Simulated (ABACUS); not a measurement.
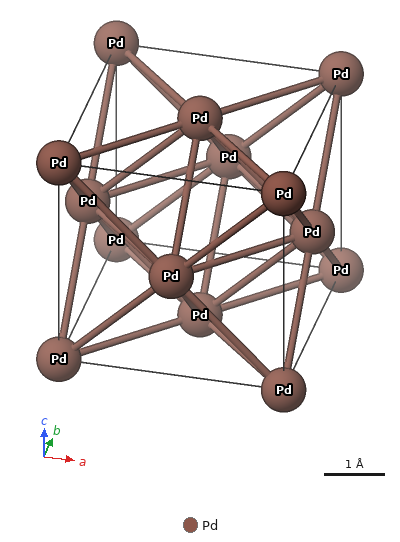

**Figure 1.** The structure as given in the input (ball-and-stick view of the cell 4 times as large as that of the calculation, set on its symmetry axes, seen at an oblique angle).

## Pd: band-structure run

Pd (Fm-3m, 1 atom in the cell), computed with Kohn-Sham DFT of a periodic cell, revTPSS, SG15 ONCV 1.2 PBE, no spin polarisation (ABACUS 3.10.1).

The structure derives from an entry of the Crystallography Open Database. It belongs to a series of runs on one base structure; here: bands on the converged density.

Input file:
```
INPUT_PARAMETERS
suffix              Pd
calculation         nscf
basis_type          pw
pseudo_dir          ./
symmetry            -1
dft_functional      MGGA_X_REVTPSS+MGGA_C_REVTPSS
ecutwfc             95.0
pseudo_rcut         10
nspin               1
nbands              19
ks_solver           dav
smearing_method     fd
smearing_sigma      0.00367493
scf_thr             1e-08
scf_nmax            100
mixing_type         broyden
mixing_beta         0.7
mixing_tau          1
init_chg            file
pw_diag_thr         1e-07
out_band            1
kpar                4
```

File STRU:
```
ATOMIC_SPECIES
Pd 106.4200 Pd_ONCV_PBE-1.2.upf

LATTICE_CONSTANT
1.8897261246

LATTICE_VECTORS
0.0000000000 1.9465000000 1.9465000000
1.9465000000 0.0000000000 1.9465000000
1.9465000000 1.9465000000 0.0000000000

ATOMIC_POSITIONS
Direct

Pd
0.0
1
0.0000000000 0.0000000000 0.0000000000 1 1 1
```

File KPT:
```
K_POINTS
12
Line
0.00000000 0.00000000 0.00000000 10 // G
0.50000000 0.00000000 0.50000000 10 // X
0.50000000 0.25000000 0.75000000 10 // W
0.37500000 0.37500000 0.75000000 10 // K
0.00000000 0.00000000 0.00000000 10 // G
0.50000000 0.50000000 0.50000000 10 // L
0.62500000 0.25000000 0.62500000 10 // U
0.50000000 0.25000000 0.75000000 10 // W
0.50000000 0.50000000 0.50000000 10 // L
0.37500000 0.37500000 0.75000000 1 // K
0.62500000 0.25000000 0.62500000 10 // U
0.50000000 0.00000000 0.50000000 1 // X
```

Hardware: 4 threads of Intel Xeon (Sapphire Rapids), 16 GiB of memory available, shared host.

Command:
```bash
OMP_NUM_THREADS=1 mpirun -np 4 abacus > log
```

Output:
```
ABACUS v3.10.1

               Atomic-orbital Based Ab-initio Computation at UStc

 ------------------------------------------------------------------------------------

 READING GENERAL INFORMATION
                           global_out_dir = OUT.Pd/
                           global_in_card = INPUT
                               pseudo_dir = ./
                              orbital_dir =
                                    DSIZE = 4
                                    GSIZE = 1

 READING UNITCELL INFORMATION
                                    ntype = 1
                  lattice constant (Bohr) = 1.88973
              lattice constant (Angstrom) = 1

 READING ATOM TYPE 1
                               atom label = Pd
                      L=0, number of zeta = 1
                      L=1, number of zeta = 1
                      L=2, number of zeta = 1
             number of atom for this type = 1

                        TOTAL ATOM NUMBER = 1
DIRECT COORDINATES
    atom                   x                   y                   z     mag                  vx                  vy                  vz
taud_Pd1            0.0000000000        0.0000000000        0.0000000000  0.0000        0.0000000000        0.0000000000        0.0000000000

                          Volume (Bohr^3) = 99.5382
                             Volume (A^3) = 14.75

 Lattice vectors: (Cartesian coordinate: in unit of a_0)
                   +0             +1.9465             +1.9465
              +1.9465                  +0             +1.9465
              +1.9465             +1.9465                  +0
 Reciprocal vectors: (Cartesian coordinate: in unit of 2 pi/a_0)
            -0.256871           +0.256871           +0.256871
            +0.256871           -0.256871           +0.256871
            +0.256871           +0.256871           -0.256871
 The esolver type has been set to : ksdft_pw

                PAO radial cut off (Bohr) = 10

 Read in pseudopotential file is Pd_ONCV_PBE-1.2.upf
                     pseudopotential type = NC
          exchange-correlation functional = PBE
                 nonlocal core correction = 0
                        valence electrons = 18
                                     lmax = 2
                           number of zeta = 0
                     number of projectors = 6
                           L of projector = 0
                           L of projector = 0
                           L of projector = 1
                           L of projector = 1
                           L of projector = 2
                           L of projector = 2
 XC functional updated to : MGGA_X_REVTPSS+MGGA_C_REVTPSS
          exchange-correlation functional = MGGA_X_REVTPSS+MGGA_C_REVTPSS
     initial pseudo atomic orbital number = 0

 SETUP THE ELECTRONS NUMBER
            electron number of element Pd = 18
      total electron number of element Pd = 18
            AUTOSET number of electrons:  = 18
                           occupied bands = 9
                                   NBANDS = 19
                                   NLOCAL = 9

%%%%%%%%%%%%%%%%%%%%%%%%%%%%%%%%%%%%%%%%%%%%%%%%%%%%%%%%%%%%%%%%%%%%%%%%%%%%%%%%%%%%%%%%%%%%%%%%%%%%%%%%%%
 Warning: the number of valence electrons in pseudopotential > 10 for Pd: [Kr] 4d10
 Pseudopotentials with additional electrons can yield (more) accurate outcomes, but may be less efficient.
 If you're confident that your chosen pseudopotential is appropriate, you can safely ignore this warning.
%%%%%%%%%%%%%%%%%%%%%%%%%%%%%%%%%%%%%%%%%%%%%%%%%%%%%%%%%%%%%%%%%%%%%%%%%%%%%%%%%%%%%%%%%%%%%%%%%%%%%%%%%%

 SETUP THE PLANE WAVE BASIS
 energy cutoff for charge/potential (unit:Ry) = 380
            fft grid for charge/potential = [ 36, 36, 36 ]
                        fft grid division = [ 1, 1, 1 ]
        big fft grid for charge/potential = [ 36, 36, 36 ]
                                     nbxx = 46656
                                     nrxx = 46656

 SETUP PLANE WAVES FOR CHARGE/POTENTIAL
                    number of plane waves = 12387
                         number of sticks = 703

 PARALLEL PW FOR CHARGE/POTENTIAL
     PROC   COLUMNS(POT)             PW
        1            703          12387
 --------------- sum -------------------
        1            703          12387
                            number of |g| = 175
                                  max |g| = 34.3111
                                  min |g| = 0

----------- Double Check Mixing Parameters Begin ------------
mixing_type: broyden
mixing_beta: 0.7
mixing_gg0: 1
mixing_gg0_min: 0.1
mixing_ndim: 8
----------- Double Check Mixing Parameters End ------------

 SETUP K-POINTS
                                    nspin = 1
                                   nkstot = 102
K-POINTS DIRECT COORDINATES
 KPOINTS    DIRECT_X    DIRECT_Y    DIRECT_Z  WEIGHT
       1  0.00000000  0.00000000  0.00000000  1.0000
       2  0.05000000  0.00000000  0.05000000  1.0000
       3  0.10000000  0.00000000  0.10000000  1.0000
       4  0.15000000  0.00000000  0.15000000  1.0000
       5  0.20000000  0.00000000  0.20000000  1.0000
       6  0.25000000  0.00000000  0.25000000  1.0000
       7  0.30000000  0.00000000  0.30000000  1.0000
       8  0.35000000  0.00000000  0.35000000  1.0000
       9  0.40000000  0.00000000  0.40000000  1.0000
      10  0.45000000  0.00000000  0.45000000  1.0000
      11  0.50000000  0.00000000  0.50000000  1.0000
      12  0.50000000  0.02500000  0.52500000  1.0000
      13  0.50000000  0.05000000  0.55000000  1.0000
      14  0.50000000  0.07500000  0.57500000  1.0000
      15  0.50000000  0.10000000  0.60000000  1.0000
      16  0.50000000  0.12500000  0.62500000  1.0000
      17  0.50000000  0.15000000  0.65000000  1.0000
      18  0.50000000  0.17500000  0.67500000  1.0000
      19  0.50000000  0.20000000  0.70000000  1.0000
      20  0.50000000  0.22500000  0.72500000  1.0000
      21  0.50000000  0.25000000  0.75000000  1.0000
      22  0.48750000  0.26250000  0.75000000  1.0000
      23  0.47500000  0.27500000  0.75000000  1.0000
      24  0.46250000  0.28750000  0.75000000  1.0000
      25  0.45000000  0.30000000  0.75000000  1.0000
      26  0.43750000  0.31250000  0.75000000  1.0000
      27  0.42500000  0.32500000  0.75000000  1.0000
      28  0.41250000  0.33750000  0.75000000  1.0000
      29  0.40000000  0.35000000  0.75000000  1.0000
      30  0.38750000  0.36250000  0.75000000  1.0000
[... 72 further k points ...]

           k-point number in this process = 26
       minimum distributed K point number = 25

[... K-POINTS CARTESIAN COORDINATES: 26 rows ...]

[... K-POINTS DIRECT COORDINATES: 26 rows ...]

 SETUP PLANE WAVES FOR WAVE FUNCTIONS
     energy cutoff for wavefunc (unit:Ry) = 95
              fft grid for wave functions = [ 36, 36, 36 ]
                    number of plane waves = 2085
                         number of sticks = 211

 PARALLEL PW FOR WAVE FUNCTIONS
     PROC   COLUMNS(POT)             PW
        1            211           2085
 --------------- sum -------------------
        1            211           2085

 SETUP NONLOCAL PSEUDOPOTENTIALS IN PLANE WAVE BASIS
 Pd non-local projectors:
 projector 1 L=0
 projector 2 L=0
 projector 3 L=1
 projector 4 L=1
 projector 5 L=2
 projector 6 L=2
      TOTAL NUMBER OF NONLOCAL PROJECTORS = 18

 Init Non-Local PseudoPotential table :
 Init Non-Local-Pseudopotential done.

                                     npwx = 1588

 -------------------------------------------
 NONSELF-CONSISTENT
 -------------------------------------------
                                 init_chg = file
 try to read charge from file
 Read in the charge density: OUT.Pd//Pd-CHARGE-DENSITY.restart
 try to read kinetic energy density from file
 Read in the kinetic energy density: OUT.Pd//Pd-TAU-DENSITY.restart

 PW ALGORITHM --------------- ION=   1  ELEC=   1--------------------------------
 k(1/102) Iter steps (avg)=13 threshold=1e-07
 k(2/102) Iter steps (avg)=14 threshold=1e-07
 k(3/102) Iter steps (avg)=12 threshold=1e-07
 k(4/102) Iter steps (avg)=13 threshold=1e-07
 k(5/102) Iter steps (avg)=17 threshold=1e-07
 k(6/102) Iter steps (avg)=19 threshold=1e-07
 k(7/102) Iter steps (avg)=13 threshold=1e-07
 k(8/102) Iter steps (avg)=18 threshold=1e-07
 k(9/102) Iter steps (avg)=22 threshold=1e-07
 k(10/102) Iter steps (avg)=18 threshold=1e-07
 k(11/102) Iter steps (avg)=21 threshold=1e-07
 k(12/102) Iter steps (avg)=21 threshold=1e-07
 k(13/102) Iter steps (avg)=22 threshold=1e-07
 k(14/102) Iter steps (avg)=23 threshold=1e-07
 k(15/102) Iter steps (avg)=24 threshold=1e-07
 k(16/102) Iter steps (avg)=23 threshold=1e-07
 k(17/102) Iter steps (avg)=23 threshold=1e-07
 k(18/102) Iter steps (avg)=23 threshold=1e-07
 k(19/102) Iter steps (avg)=24 threshold=1e-07
 k(20/102) Iter steps (avg)=22 threshold=1e-07
 k(21/102) Iter steps (avg)=21 threshold=1e-07
 k(22/102) Iter steps (avg)=19 threshold=1e-07
 k(23/102) Iter steps (avg)=20 threshold=1e-07
 k(24/102) Iter steps (avg)=19 threshold=1e-07
 k(25/102) Iter steps (avg)=21 threshold=1e-07
 k(26/102) Iter steps (avg)=21 threshold=1e-07
[... levels at 26 k points of this process ...]

 Density error is 0.00000000000
                          Error Threshold = 1.00000000000e-07
----------------------------------------------------------
     Energy           Rydberg                 eV
----------------------------------------------------------
 E_KohnSham     -253.1105278855      -3443.7454030301
 E_KS(sigma->0) -253.1097438055      -3443.7347350744
 E_Harris       -253.1105278855      -3443.7454030301
 E_band         -9.9553458857        -135.4494296068
 E_one_elec     -75.7281308746       -1030.3340787848
 E_Hartree      49.1304489822        668.4540514557
 E_xc           -24.5872434042       -334.5266084100
 E_Ewald        -201.9240344288      -2747.3174313795
 E_entropy(-TS) -0.0015681600        -0.0213359115
 E_descf        0.0000000000         0.0000000000
 E_exx          0.0000000000         0.0000000000
 E_Fermi        1.4900715901         20.2734640536
----------------------------------------------------------

 charge density convergence is achieved
 final etot is -3443.7454030 eV
 EFERMI = 20.273464054 eV

 STATE ENERGY(eV) AND OCCUPATIONS    NSPIN == 1
 1/26 kpoint (Cartesian) = 0.0000 0.0000 0.0000 (1471 pws)
       1       -64.5380      0.0196078
       2       -29.9676      0.0196078
       3       -29.9676      0.0196078
       4       -29.9676      0.0196078
       5        12.7865      0.0196078
       6        17.1756      0.0196078
       7        17.1756      0.0196078
       8        17.1756      0.0196078
       9        18.7743      0.0196078
      10        18.7743      0.0196078
      11        37.2747        0.00000
      12        42.0893        0.00000
      13        42.0893        0.00000
      14        42.0893        0.00000
      15        46.8072        0.00000
      16        50.3232        0.00000
      17        50.3232        0.00000
      18        50.3232        0.00000
      19        56.1422        0.00000

 2/26 kpoint (Cartesian) = 0.0000 0.025687 0.0000 (1511 pws)
       1       -64.5362      0.0196078
       2       -29.9776      0.0196078
       3       -29.9714      0.0196078
       4       -29.9714      0.0196078
       5        12.9087      0.0196078
       6        17.1072      0.0196078
       7        17.2312      0.0196078
       8        17.2312      0.0196078
       9        18.7036      0.0196078
      10        18.8010      0.0196078
      11        37.4056        0.00000
      12        41.5494        0.00000
      13        42.0119        0.00000
      14        42.0119        0.00000
      15        47.6984        0.00000
      16        49.8193        0.00000
      17        49.8193        0.00000
      18        50.4460        0.00000
      19        54.6580        0.00000

 3/26 kpoint (Cartesian) = 0.0000 0.051374 0.0000 (1523 pws)
       1       -64.5310      0.0196078
       2       -30.0066      0.0196078
       3       -29.9825      0.0196078
       4       -29.9825      0.0196078
       5        13.2647      0.0196078
       6        16.9133      0.0196078
       7        17.3965      0.0196078
       8        17.3965      0.0196078
       9        18.5086      0.0196078
      10        18.8792      0.0196078
      11        37.7774        0.00000
      12        40.5657        0.00000
      13        41.6818        0.00000
      14        41.6818        0.00000
      15        48.9728        0.00000
      16        48.9728        0.00000
      17        49.6635        0.00000
      18        50.8215        0.00000
      19        52.0104        0.00000

 4/26 kpoint (Cartesian) = 0.0000 0.077061 0.0000 (1535 pws)
       1       -64.5229      0.0196078
       2       -30.0513      0.0196078
       3       -29.9997      0.0196078
       4       -29.9997      0.0196078
       5        13.8155      0.0196078
       6        16.6238      0.0196078
       7        17.6663      0.0196078
       8        17.6663      0.0196078
       9        18.2473      0.0196078
      10        19.0025      0.0196078
      11        38.3325        0.00000
      12        39.6671        0.00000
      13        40.9053        0.00000
      14        40.9053        0.00000
      15        48.5962        0.00000
      16        48.5962        0.00000
      17        48.9616        0.00000
      18        51.4697        0.00000
      19        52.3329        0.00000

 5/26 kpoint (Cartesian) = 0.0000 0.10275 0.0000 (1535 pws)
       1       -64.5127      0.0196078
       2       -30.1070      0.0196078
       3       -30.0214      0.0196078
       4       -30.0214      0.0196078
       5        14.4605      0.0196078
       6        16.2782      0.0196078
       7        18.0304      0.0196078
       8        18.0304      0.0196078
       9        18.0486      0.0196078
      10        19.1611      0.0196078
      11        38.9190        0.00000
      12        38.9905        0.00000
      13        39.6715        0.00000
      14        39.6715        0.00000
      15        46.2149        0.00000
      16        48.9537        0.00000
      17        48.9537        0.00000
      18        52.4176        0.00000
      19        54.9777        0.00000

 6/26 kpoint (Cartesian) = 0.0000 0.12844 0.0000 (1523 pws)
       1       -64.5014      0.0196078
       2       -30.1679      0.0196078
       3       -30.0454      0.0196078
       4       -30.0454      0.0196078
       5        14.9723      0.0196078
       6        15.9168      0.0196078
       7        18.1705      0.0196078
       8        18.4720      0.0196078
       9        18.4720      0.0196078
      10        19.3411      0.0196078
      11        38.1425        0.00000
      12        38.1967        0.00000
      13        38.1967        0.00000
      14        39.6660        0.00000
      15        43.8167        0.00000
      16        49.9417        0.00000
      17        49.9417        0.00000
      18        53.6896        0.00000
      19        55.7641        0.00000

[... levels at 20 further k points ...]

 --------------------------------------------
 !FINAL_ETOT_IS -3443.745403030097 eV
 --------------------------------------------

 Output bands in file: OUT.Pd/BANDS_1.dat
```

Results in brief:

- outcome: converged
- space group (tolerance 0.01 Å): Fm-3m (225)
- electrons treated: 18
- Fermi energy of the self-consistent step: 20.100 eV
- wall time: 22 s (CPU time 88 s)
- peak memory: 0.36 GiB
